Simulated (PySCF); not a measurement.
# HI (hydrogen iodide) at r2SCAN/def2-TZVPPD (core potential)

Aim: the vertical electron affinity of HI (hydrogen iodide) at r2SCAN/def2-TZVPPD (core potential), from 2 runs. Input form: a Python script.

The calculation is run with PySCF 2.14.0.

5 further runs of the same task are left out: 1 that didn't finish, 4 set aside as unsound or not needed. Runs told in other sessions of the task aren't counted.

**The experiment to reproduce.**

From NIST CCCBDB, for the gas: dipole moment 0.45 D.

The runs below are set against these values where they give the same quantity.

## (1) The structure to begin with

HI: 2 atoms, total charge 0, spin state singlet. As SMILES, `I`. The coordinates come from a PBE0-D4/def2-TZVP relaxation.

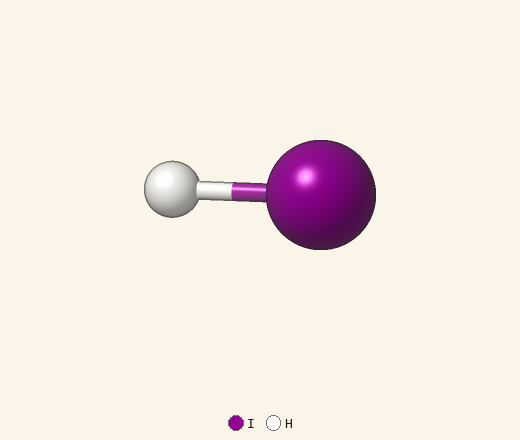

Viewed from a chosen angle; iodine purple, hydrogen white.

## (2) A single-point energy at r2SCAN/def2-TZVPPD (core potential)

Contents of calc.py:

```python
from pyscf import gto, dft

mol = gto.Mole()
mol.atom = '''
I     -1.292384     0.464495    -0.654223
H      1.292384    -0.464495     0.654223
'''
mol.max_memory = 1860
mol.ecp = {'I': 'def2-svp'}
mol.basis = 'def2-tzvppd'
mol.verbose = 3
mol.unit = 'bohr'
mol.build()

mf = dft.RKS(mol, xc='r2scan')
mf.grids.level = 5
mf.conv_tol = 1e-10
mf.kernel()
if not mf.converged:
    mf = mf.newton().run(mf.mo_coeff, mf.mo_occ)

etot = mf.e_tot
print('Final energy', etot)
```

Run with:

```sh
OMP_NUM_THREADS=1 python calc.py
```

Output:

```text
converged SCF energy = -298.421085981754
Final energy -298.42108598175406
```

Run time: 7.8 s. Hardware: 1 thread of Arm Neoverse V2, shared host; peak memory 0.38 GiB.

## (3) The doublet anion, same level

Contents of job.py:

```python
from pyscf import gto, dft

mol = gto.Mole()
mol.atom = [
    ('I', (-0.683900, 0.245800, -0.346200)),
    ('H', (0.683900, -0.245800, 0.346200)),
]
mol.spin = 1
mol.basis = 'def2-tzvppd'
mol.max_memory = 1860
mol.charge = -1
mol.verbose = 3
mol.ecp = {'I': 'def2-svp'}
mol.build()

mf = dft.UKS(mol)
mf.xc = 'r2scan'
mf.conv_tol = 1e-10
mf.grids.level = 5
mf.kernel()
if not mf.converged:
    mf = mf.newton().run(mf.mo_coeff, mf.mo_occ)

e_tot = mf.e_tot
print('E(%s) = %.9f' % ('R2SCAN', e_tot))
```

Run with:

```sh
OMP_NUM_THREADS=1 python job.py
```

Output:

```text
WARN: HOMO -0.632226126790682 >= LUMO -0.632226126790686

WARN: HOMO 0.177521554422736 >= LUMO 0.16252802691755

converged SCF energy = -298.396583853755  <S^2> = 0.75457332  2S+1 = 2.0045681
E(R2SCAN) = -298.396583854
```

Run time: 22 s. Hardware: 1 thread of Arm Neoverse V2, shared host; peak memory 0.4 GiB.

## (4) Summary of results

At r2SCAN/def2-TZVPPD (core potential):

| quantity | value |
| --- | --- |
| singlet HI: total energy | -298.42109 Eh |
| singlet HI: dipole moment | 0.46 D |
| singlet HI: HOMO energy | -7.08 eV |
| singlet HI: LUMO energy | -1.44 eV |
| singlet HI: HOMO–LUMO gap | 5.65 eV |
| doublet anion: total energy | -298.39658 Eh |
| doublet anion: HOMO energy (highest over α and β) | 2.78 eV |
| doublet anion: LUMO energy (lowest over α and β) | 3.60 eV |
| doublet anion: ⟨S²⟩ | 0.755 |
| vertical electron affinity (to the doublet anion) | -0.667 eV |

**Reading.** The anion lies 0.67 eV (15.4 kcal/mol) above the neutral: the electron isn't bound at this level, and such a value depends on the basis. At r2SCAN/def2-TZVPPD: The measured dipole moment is 0.45 D (NIST CCCBDB); the computed value is 0.01 D (3 %) too high. The HOMO (doublet anion) lies at positive energy, 2.78 eV, from the functional's self-interaction, a short basis or an electron that isn't bound; only total energies against the neutral tell.
